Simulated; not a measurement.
**KCrO2: parallel and opposed starts**

Wanted: the moments of KCrO2 and the energy of each order that was tried.

Method: PBE with U = 2.1 eV on Cr d; plane-wave spin-polarised DFT, collinear, default PAW files, self-consistent single point.

## 1. The structure

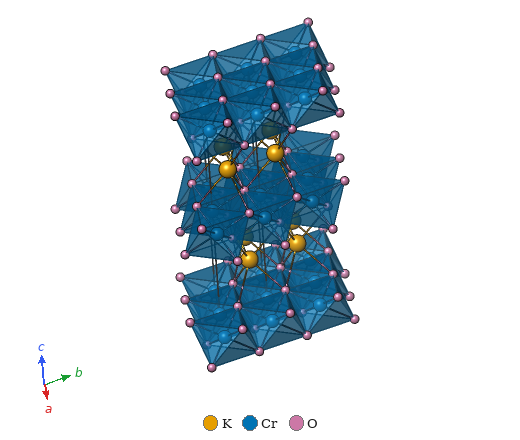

The starting structure, seen slightly off an axis (potassium orange, chromium blue, oxygen pink). 2×2×1 cells are drawn. Some periodic images of atoms are drawn too.

## 2. Start 1: ferro ++

The density is converged from the given moments; the state reached depends on that start.

All moments start parallel, the simplest order.

input.yaml

```yaml
crystal:
  lattice:
    - [3.0601544397, 0.0, 0.0]
    - [-1.5300772198, 2.6501714843, 0.0]
    - [0.0, 0.0, 11.86256845]
  atoms:
    - { symbol: K, position: [0.33333333, 0.66666667, 0.25] }
    - { symbol: K, position: [0.66666667, 0.33333333, 0.75] }
    - { symbol: Cr, position: [0.0, 0.0, 0.5], spin: 3.0 }
    - { symbol: Cr, position: [0.0, 0.0, 0.0], spin: 3.0 }
    - { symbol: O, position: [0.33333333, 0.66666667, 0.91480336] }
    - { symbol: O, position: [0.66666667, 0.33333333, 0.08519664] }
    - { symbol: O, position: [0.66666667, 0.33333333, 0.41480336] }
    - { symbol: O, position: [0.33333333, 0.66666667, 0.58519664] }
magnetization:
  spin_polarized: true
kpoints:
  mp_grid: { grid: [8, 8, 2] }
hamiltonian:
  xc: pbe
  hubbard:
    sites: [{ species: Cr, l: d, u_eff: 2.1 }]
    projectors: ortho-atomic
scf:
  occupations: { method: fermi_dirac, width: 0.1 }
checkpoint:
  write: ground.run
  compress: false
  write_wavefunctions: false
  write_every: 100000
```

Started as:

```
dft run input.yaml --threads 4 --pin off --max-ram 8192MiB --backend cpu --events-out ev --progress --plain --runs-dir out
```

Numbers of over 12 decimals in the logs are rounded to 6 here.

The program printed:

```text
Engine: dft, aarch64-unknown-linux-gnu
Pseudopotentials: kind: paw
Pseudopotential: K, paw, valence charge 9, recommended cutoff 420 eV (normal), K.paw
Pseudopotential: Cr, paw, valence charge 14, recommended cutoff 420 eV (normal), Cr.paw
Pseudopotential: O, paw, valence charge 6, recommended cutoff 420 eV (normal), O.paw
Functional definition: PBE
  parameter kappa = 0.804
  parameter beta = 0.066725
  exchange = pbe_x(kappa = kappa, mu = beta*pi^2/3)
  correlation = pbe_c(beta = beta)
Crystal: 8 atoms, lattice volume = 96.205 Å³
Basis set: ecut = 420 eV, 1863 PW (Γ)
Bands: 46, of which v1, the nominal top of the filled ones, is band 35 counted from 1 (34 counted from 0)
Symmetry: 24 space group operations
Space group: P63/mmc (ITA 194), of the structure as read, at distance tolerance 4.6e-5 Å
Magnetic group: BNS 194.263 (UNI 1493), of the structure as read, at distance tolerance 4.6e-5 Å
k-points: 20 of 128
Non-local potential: K, projectors of the file, l = 0: 3, l = 1: 2, l = 2: 2
Non-local potential: Cr, projectors of the file, l = 0: 3, l = 1: 2, l = 2: 3, l = 3: 1
Non-local potential: O, projectors of the file, l = 0: 2, l = 1: 2, l = 2: 1
PAW form: soft (Blöchl's): semilocal exchange-correlation on the pseudo side does not see the compensation charge
PAW one-centre angular grid: K, 110 points (default); XC on 64 Gauss nodes
PAW one-centre angular grid: Cr, 590 points (default); XC on 64 Gauss nodes
PAW one-centre angular grid: O, 110 points (default); XC on 64 Gauss nodes
Initial density: superposition of atomic densities (chi_scale 0.1, normalization cell, long waves kept (reshape's long-wave potential 0.19 eV rms))
Starting moments: Σ|m| = 6 μB on 2 of 8 sites
Initial wavefunctions: pseudopotential atomic-orbital guess
Functional: x = pbe(κ = 0.804, μ = 0.219515), c = pbe(β = 0.066725)
SCF iter   1: F=—  HF=-12104.128990 eV  |F-HF|=—  |Δ(HF+E_count)|=         —  Δρ=1.01e-1 (↑1.01e-1 ↓4.23e-2)  dr2=4.25e1  dr2_m=1.77e0  M=4.350 μB ∫|m|=5.316 μB  β_m=0.30  ethr=3.10e-3  ⟨swp⟩=8.8  Hψ=7956  notcnv=0
preconditioner: auto → Kerker (q_TF=auto, 2.587 Å⁻¹)  [metal: Δε(μ)=0.011 eV  Ē_g=12.509 eV  σ=0.100 eV  W_gap=0.03  n_scr=26 (ndim 8)  ℏωp=26.8 eV  f_vac=0.000  D(μ)=9.76/eV (n_scr^D=124)]
spin=Collinear: Kerker preconditioning applied to the charge; magnetization (m = ρ↑ − ρ↓) channel mixes plain (no charge-response kernel on spin).
SCF iter   2: F=—  HF=-12102.680397 eV  |F-HF|=—  |Δ(HF+E_count)|=    1.45e0  Δρ=3.68e-2 (↑3.68e-2 ↓2.79e-2)  dr2=5.08e0  dr2_m=3.28e-1  M=5.986 μB ∫|m|=6.496 μB  β_m=1.00  ethr=3.10e-3  ⟨swp⟩=3.0  Hψ=4116  notcnv=0  defer=62
preconditioner: auto → Resta (q_TF=auto, 2.587 Å⁻¹)  ε∞=5.8  [insulator: Δε(μ)=0.601 eV  Ē_g=12.218 eV  σ=0.100 eV  W_gap=0.77  n_scr=26 (ndim 8)  ℏωp=26.8 eV  f_vac=0.000  D(μ)=0.14/eV (n_scr^D=0)  ε∞_Penn≈5.8]
spin=Collinear: Resta preconditioning applied to the charge; magnetization (m = ρ↑ − ρ↓) channel mixes plain (no charge-response kernel on spin).
SCF iter   3: F=—  HF=-12102.772869 eV  |F-HF|=—  |Δ(HF+E_count)|=   9.25e-2  Δρ=1.77e-2 (↑1.77e-2 ↓1.55e-2)  dr2=2.96e0  dr2_m=9.39e-3  M=5.999 μB ∫|m|=6.491 μB  β_m=0.30  ethr=3.10e-3  ⟨swp⟩=3.4  Hψ=3680  notcnv=0  defer=59
SCF iter   4: F=—  HF=-12102.569770 eV  |F-HF|=—  |Δ(HF+E_count)|=   2.03e-1  Δρ=8.96e-3 (↑8.96e-3 ↓7.96e-3)  dr2=1.00e0  dr2_m=4.97e-3  M=6.000 μB ∫|m|=6.466 μB  β_m=1.00  ethr=3.10e-3  ⟨swp⟩=3.3  Hψ=3039  notcnv=0  defer=60
SCF iter   5: F=—  HF=-12102.476204 eV  |F-HF|=—  |Δ(HF+E_count)|=   9.36e-2  Δρ=5.36e-3 (↑5.36e-3 ↓5.23e-3)  dr2=1.47e-1  dr2_m=5.36e-4  M=6.000 μB ∫|m|=6.465 μB  β_m=1.00  ethr=1.43e-3  ⟨swp⟩=3.8  Hψ=3427  notcnv=0  defer=64
SCF iter   6: F=—  HF=-12102.532944 eV  |F-HF|=—  |Δ(HF+E_count)|=   5.67e-2  Δρ=2.54e-3 (↑2.54e-3 ↓2.13e-3)  dr2=1.79e-2  dr2_m=2.30e-4  M=6.000 μB ∫|m|=6.436 μB  β_m=0.30  ethr=2.11e-4  ⟨swp⟩=2.8  Hψ=3156  notcnv=0  defer=58
SCF iter   7: F=—  HF=-12102.570969 eV  |F-HF|=—  |Δ(HF+E_count)|=   3.80e-2  Δρ=1.77e-3 (↑1.77e-3 ↓1.35e-3)  dr2=4.98e-3  dr2_m=4.14e-4  M=6.000 μB ∫|m|=6.415 μB  β_m=0.30  ethr=2.56e-5  ⟨swp⟩=2.1  Hψ=2470  notcnv=0  defer=58
Mixer restart at iter 7: flushing history
spin-set hold released at iteration 7 (site moments contracting): the magnetisation degrees of freedom join the quasi-Newton model from the next iteration; the mixer history was flushed
SCF iter   8: F=—  HF=-12102.592776 eV  |F-HF|=—  |Δ(HF+E_count)|=   2.18e-2  Δρ=1.59e-3 (↑1.59e-3 ↓1.03e-3)  dr2=2.50e-3  dr2_m=6.67e-4  M=6.000 μB ∫|m|=6.393 μB  β_m=0.65  ethr=7.11e-6  ⟨swp⟩=1.4  Hψ=2109  notcnv=0  defer=58
SCF iter   9: F=—  HF=-12102.619241 eV  |F-HF|=—  |Δ(HF+E_count)|=   2.65e-2  Δρ=1.06e-3 (↑3.76e-4 ↓1.06e-3)  dr2=7.51e-4  dr2_m=3.60e-4  M=6.000 μB ∫|m|=6.329 μB  β_m=0.70  ethr=3.57e-6  ⟨swp⟩=2.1  Hψ=3353  notcnv=0  defer=58
SCF iter  10: F=—  HF=-12102.619627 eV  |F-HF|=—  |Δ(HF+E_count)|=   3.86e-4  Δρ=1.07e-3 (↑1.07e-3 ↓1.34e-4)  dr2=1.20e-3  dr2_m=2.48e-4  M=6.000 μB ∫|m|=6.314 μB  β_m=0.69  ethr=1.07e-6  ⟨swp⟩=2.0  Hψ=3277  notcnv=0  defer=54
SCF iter  11: F=—  HF=-12102.619582 eV  |F-HF|=—  |Δ(HF+E_count)|=   4.48e-5  Δρ=2.18e-4 (↑4.57e-5 ↓2.18e-4)  dr2=4.20e-5  dr2_m=1.27e-5  M=6.000 μB ∫|m|=6.304 μB  β_m=0.74  ethr=1.07e-6  ⟨swp⟩=2.1  Hψ=2656  notcnv=0  defer=53
SCF iter  12: F=—  HF=-12102.619589 eV  |F-HF|=—  |Δ(HF+E_count)|=   6.98e-6  Δρ=5.55e-5 (↑5.55e-5 ↓4.32e-5)  dr2=7.20e-6  dr2_m=5.34e-7  M=6.000 μB ∫|m|=6.301 μB  β_m=0.83  ethr=6.00e-8  ⟨swp⟩=1.9  Hψ=2565  notcnv=0  defer=53
SCF iter  13: F=—  HF=-12102.619589 eV  |F-HF|=—  |Δ(HF+E_count)|=   6.65e-7  Δρ=6.41e-6 (↑6.16e-6 ↓6.41e-6)  dr2=1.74e-7  dr2_m=6.50e-9  M=6.000 μB ∫|m|=6.300 μB  β_m=0.92  ethr=1.03e-8  ⟨swp⟩=2.5  Hψ=2809  notcnv=0  defer=53
SCF iter  14: F=-12102.619589 eV  HF=-12102.619589 eV  |F-HF|=1.82e-8  |Δ(HF+E_count)|=   4.76e-8  Δρ=4.04e-6 (↑2.82e-6 ↓4.04e-6)  dr2=5.06e-8  dr2_m=1.46e-9  M=6.000 μB ∫|m|=6.300 μB  ethr=1.43e-10  ⟨swp⟩=2.1  Hψ=3400  notcnv=0
SCF 1 converged in 14 iterations: F = -12102.619589 eV  dr2 = 5.06e-8
  greatest PAW one-centre occupation: 1.000 electrons in one spin orbital (limit 2), on the Cr atom at site 3 (counted from 0), in its partial waves of l = 0
SCF converged after 14 iterations
Magnetization: 6.0000 μB (38.0000 up, 32.0000 down)
Absolute magnetization: 6.3027 μB (∫|ρ↑−ρ↓|, with the PAW one-centre terms)
Spin contamination: 0.0572 ħ² per cell (⟨S²⟩ above its minimum at these occupations)
Per-site moments (μB) at R_I (Å): [(0.00152417, 1.086959), (0.00152417, 1.086959), (2.495237, 0.839610), (2.495237, 0.839610), (-0.016617, 0.839610), (-0.016617, 0.839610), (-0.016617, 0.839610), (-0.016617, 0.839610)]
Free energy (F): -12102.619589 eV
Harris-Foulkes:  -12102.619589 eV  (|F-HF|=1.82e-8)
Internal energy: -12102.619586 eV  (E = F + TS)
E sigma→0 (E₀):  -12102.619587 eV
Entropy (-TS):   -0.000003 eV (-0.000 meV/atom)
Fermi energy:    11.740877 eV
--- Per-component energies (eV) ---
  E_band       = -570.755331
  E_kinetic    = 1895.471667
  E_local      = -6070.926618  (includes V_loc(G=0)·N_el)
  E_nonlocal   = 378.607450
  E_hartree    = 2486.946041
  E_xc         = -846.663791
  E_vxc        = -1065.186987  (∫ρ·V_xc dr)
  E_hubbard    = 2.275211  (on-site DFT+U / exact-exchange correction)
  E_vhub       = -4.638973  (the Hubbard potential's part of the band-sum identity)
  E_paw        = -4587.083497  (= ΣΔE_a)
  E_vpaw       = -677.991991  (= ΣTr[D̂ρ^β])
  E_aug_tail   = 0.010054  (compensation charges beyond the density's cutoff)
  E_ewald      = -5361.256104
  E_smearing   = -0.000003  (= −TS)
  E_closure    = 0.000000  (closes the sum)
  Σ components = -12102.619589   (vs F -12102.619589, Δ=0.00e0)
Occupation matrices written to <dir>
```

It took 4.3 s on 4 threads of Arm Neoverse V1, shared host; peak memory 0.52 GiB.

In the SCF lines HF is the Harris–Foulkes energy and dr2 the Hartree energy of the density residual, in eV; the loop may stop once dr2 is under the threshold and the program's other checks hold. Hψ counts applications of the Hamiltonian.

Site moment by atom:

| atom | site moment (μB) |
| --- | --- |
| K1 | 0.00 |
| K2 | 0.00 |
| Cr3 | 2.50 |
| Cr4 | 2.50 |
| O5 | -0.02 |
| O6 | -0.02 |
| O7 | -0.02 |
| O8 | -0.02 |

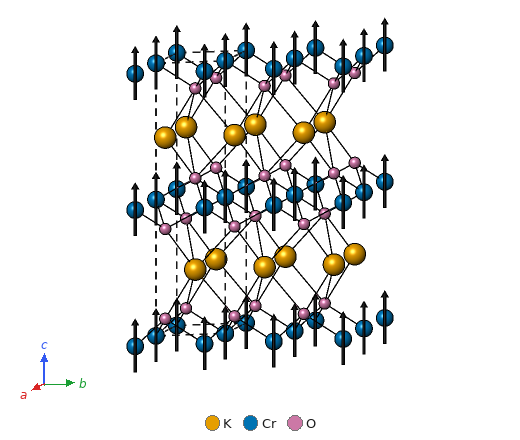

Site moment as arrows, the longest 2.50 μB. Up and down stand for the sign. Arrows give size and sign along the axis of quantisation, drawn up and down the page. Bonds to atoms that aren't drawn are left out. 2×3×1 cells are drawn. Some periodic images of atoms are drawn too.

The run ends ferromagnetic, with moments up to 2.50 μB.

## 3. Order 2, typed as antiferro q=(0,1/2,0) +−+−

Wavevectors q are in fractions of the reciprocal vectors of the first cell as typed.

Now an order with opposed moments, at the same cutoff and smearing.

The shells start from the occupation matrices of the lowest run so far, in the hope that the orders share one orbital state.

This order needs a doubled cell of 16 atoms.

input.yaml

```yaml
crystal:
  lattice:
    - [3.0601544397, 0.0, 0.0]
    - [-3.0601544396, 5.3003429686, 0.0]
    - [0.0, 0.0, 11.86256845]
  atoms:
    - { symbol: K, position: [0.33333333, 0.333333335, 0.25] }
    - { symbol: K, position: [0.33333333, 0.833333335, 0.25] }
    - { symbol: K, position: [0.66666667, 0.166666665, 0.75] }
    - { symbol: K, position: [0.66666667, 0.666666665, 0.75] }
    - { symbol: Cr, position: [0.0, 0.0, 0.5], spin: 3.0 }
    - { symbol: Cr, position: [0.0, 0.5, 0.5], spin: -3.0 }
    - { symbol: Cr, position: [0.0, 0.0, 0.0], spin: 3.0 }
    - { symbol: Cr, position: [0.0, 0.5, 0.0], spin: -3.0 }
    - { symbol: O, position: [0.33333333, 0.333333335, 0.91480336] }
    - { symbol: O, position: [0.33333333, 0.833333335, 0.91480336] }
    - { symbol: O, position: [0.66666667, 0.166666665, 0.08519664] }
    - { symbol: O, position: [0.66666667, 0.666666665, 0.08519664] }
    - { symbol: O, position: [0.66666667, 0.166666665, 0.41480336] }
    - { symbol: O, position: [0.66666667, 0.666666665, 0.41480336] }
    - { symbol: O, position: [0.33333333, 0.333333335, 0.58519664] }
    - { symbol: O, position: [0.33333333, 0.833333335, 0.58519664] }
magnetization:
  spin_polarized: true
kpoints:
  mp_grid: { grid: [8, 4, 2] }
hamiltonian:
  xc: pbe
  hubbard:
    occupation_matrices:
      a2_more:
        matrix:
          - [0.9874, 0.0, 0.0, 0.0, 0.0]
          - [0.0, 0.6027, 0.0, 0.0, -0.316]
          - [0.0, 0.0, 0.6027, -0.316, 0.0]
          - [0.0, 0.0, -0.316, 0.7276, 0.0]
          - [0.0, -0.316, 0.0, 0.0, 0.7276]
      a2_less:
        matrix:
          - [0.0832, 0.0, 0.0, 0.0, 0.0]
          - [0.0, 0.1718, 0.0, 0.0, 0.0734]
          - [0.0, 0.0, 0.1718, 0.0734, 0.0]
          - [0.0, 0.0, 0.0734, 0.1506, 0.0]
          - [0.0, 0.0734, 0.0, 0.0, 0.1506]
      a3_more:
        matrix:
          - [0.9874, 0.0, 0.0, 0.0, 0.0]
          - [0.0, 0.6027, 0.0, 0.0, 0.316]
          - [0.0, 0.0, 0.6027, 0.316, 0.0]
          - [0.0, 0.0, 0.316, 0.7276, 0.0]
          - [0.0, 0.316, 0.0, 0.0, 0.7276]
      a3_less:
        matrix:
          - [0.0832, 0.0, 0.0, 0.0, 0.0]
          - [0.0, 0.1718, 0.0, 0.0, -0.0734]
          - [0.0, 0.0, 0.1718, -0.0734, 0.0]
          - [0.0, 0.0, -0.0734, 0.1506, 0.0]
          - [0.0, -0.0734, 0.0, 0.0, 0.1506]
    sites:
      - { site: 4, l: d, u_eff: 2.1, starting_ns: [{ spin: up, occupation_matrix: a2_more }, { spin: down, occupation_matrix: a2_less }] }
      - { site: 5, l: d, u_eff: 2.1, starting_ns: [{ spin: up, occupation_matrix: a2_less }, { spin: down, occupation_matrix: a2_more }] }
      - { site: 6, l: d, u_eff: 2.1, starting_ns: [{ spin: up, occupation_matrix: a3_more }, { spin: down, occupation_matrix: a3_less }] }
      - { site: 7, l: d, u_eff: 2.1, starting_ns: [{ spin: up, occupation_matrix: a3_less }, { spin: down, occupation_matrix: a3_more }] }
    projectors: ortho-atomic
scf:
  occupations: { method: fermi_dirac, width: 0.1 }
  lower_state_search: "off"
checkpoint:
  write: ground.run
  compress: false
  write_wavefunctions: false
  write_every: 100000
output:
  write_density: true
  write_potential: true
  elf: true
  volumetric_format: npy
```

The program printed:

```text
[...]
Crystal: 16 atoms, lattice volume = 192.409 Å³
Basis set: ecut = 420 eV, 3757 PW (Γ)
Bands: 92, of which v1, the nominal top of the filled ones, is band 70 counted from 1 (69 counted from 0)
Symmetry: 8 space group operations
[...]
k-points: 26 of 64
[...]
Starting moments: Σ|m| = 12 μB on 4 of 16 sites
Starting magnetic order: antiferromagnet; a translation exchanges its spin sublattices: spin-degenerate at every k-point
[...]
the translation (0, 0.5, 0) carries every atom to within crystal.symmetry.tolerance of an atom of its element with the starting moment reversed, but both spin channels are solved: the dense FFT box has an odd point count along it
SCF iter   1: F=—  HF=-24210.607170 eV  |F-HF|=—  |Δ(HF+E_count)|=         —  Δρ=6.80e-2 (↑6.80e-2 ↓6.80e-2)  dr2=5.95e1  dr2_m=2.69e0  M=-0.000 μB ∫|m|=10.694 μB  β_m=0.30  ethr=3.10e-3  ⟨swp⟩=8.4  Hψ=20865  notcnv=0  defer=59
[...]
SCF iter  15: F=-24205.239564 eV  HF=-24205.239564 eV  |F-HF|=1.60e-9  |Δ(HF+E_count)|=   2.22e-8  Δρ=9.29e-7 (↑9.29e-7 ↓3.14e-7)  dr2=2.53e-9  dr2_m=2.25e-10  M=0.000 μB ∫|m|=12.452 μB  ethr=7.14e-11  ⟨swp⟩=1.0  Hψ=11434  notcnv=0
SCF 1 converged in 15 iterations: F = -24205.239564 eV  dr2 = 2.53e-9
[...]
SCF converged after 15 iterations
Magnetization: 0.0000 μB (70.0000 up, 70.0000 down)
Absolute magnetization: 12.4851 μB (∫|ρ↑−ρ↓|, with the PAW one-centre terms)
[...]
Per-site moments (μB) at R_I (Å): [(-0.00165111, 1.086959), (0.00165102, 1.086959), (0.00165102, 1.086959), (-0.00165111, 1.086959), (2.450454, 0.839610), (-2.450452, 0.839610), (2.450454, 0.839610), (-2.450452, 0.839610), (0.00271938, 0.839610), (-0.00271965, 0.839610), (-0.00271965, 0.839610), (0.00271938, 0.839610), (-0.00271965, 0.839610), (0.00271938, 0.839610), (0.00271938, 0.839610), (-0.00271965, 0.839610)]
Free energy (F): -24205.239564 eV
[...]
Internal energy: -24205.239561 eV  (E = F + TS)
E sigma→0 (E₀):  -24205.239562 eV
Entropy (-TS):   -0.000003 eV (-0.000 meV/atom)
Fermi energy:    11.632902 eV
[...]
--- Specified on-site occupations, and those of the state reported ---
  electrons in the specified blocks: 17.5040 specified, 17.5176 found
  site 5 (l=d) ↓: largest change of an orbital's occupation 0.0239; electrons 3.6480 specified, 3.6253 found; spectral distance 0.0178
[...]
site 4 (l=d) ↑: largest change of an orbital's occupation 0.0239; electrons 3.6480 specified, 3.6253 found; spectral distance 0.0178
[...]
--- Band table (eV; the first three rows and the last of 52) ---
  k-point 0 ↑: bands = [... 66 lower, 9.2855, 9.3820, 9.8147, 9.9070, 13.3968, 13.4735, 13.4800, 13.5317, ... 18 higher]
  k-point 1 ↑: bands = [... 66 lower, 9.3419, 9.3419, 9.8704, 9.8704, 13.5027, 13.5027, 13.5074, 13.5074, ... 18 higher]
  k-point 2 ↑: bands = [... 66 lower, 9.5915, 9.5929, 10.0733, 10.1651, 13.2805, 13.3920, 13.4455, 13.6097, ... 18 higher]
  k-point 25 ↓: bands = [... 66 lower, 9.6248, 9.6248, 10.2281, 10.2281, 13.4220, 13.4220, 13.4368, 13.4368, ... 18 higher]
Occupation matrices written to <dir>
```

Wall time 27 s (4 threads); peak memory 1.3 GiB.

Site moment by atom:

| atom | site moment (μB) |
| --- | --- |
| K1 | 0.00 |
| K2 | 0.00 |
| K3 | 0.00 |
| K4 | 0.00 |
| Cr5 | 2.45 |
| Cr6 | -2.45 |
| Cr7 | 2.45 |
| Cr8 | -2.45 |
| O9 | 0.00 |
| O10 | 0.00 |
| O11 | 0.00 |
| O12 | 0.00 |
| O13 | 0.00 |
| O14 | 0.00 |
| O15 | 0.00 |
| O16 | 0.00 |

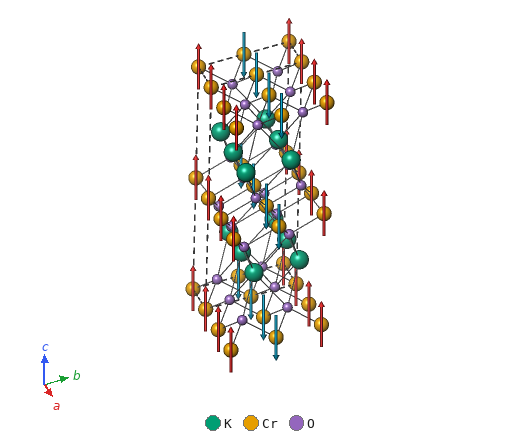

Site moment as arrows, the longest 2.45 μB. Up and down stand for the sign. Arrows give size and sign along the axis of quantisation, drawn up and down the page. The two directions have two colours. Bonds to atoms that aren't drawn are left out. 3×1×1 cells are drawn. Some periodic images of atoms are drawn too.

The run ends antiferromagnetic, with moments up to 2.45 μB.

(Continued in part 2 of 3.)

[Logs and program files are shortened in this print: banners, set-up blocks, solver, clock and traceback lines can be left out without a mark of their own.]

[Logs are printed without paths, hosts, clocks, repeated set-up lines and the standing remarks that a program may print on its own settings, such as how far it seeks lower states.]

[Hosts, paths, dates, database ids (printed as entryN), source tags and the programs' standing remarks are cut or masked in the printed files.]

[Where a cell is said to come from a database of computed structures, the database is the Materials Project.]
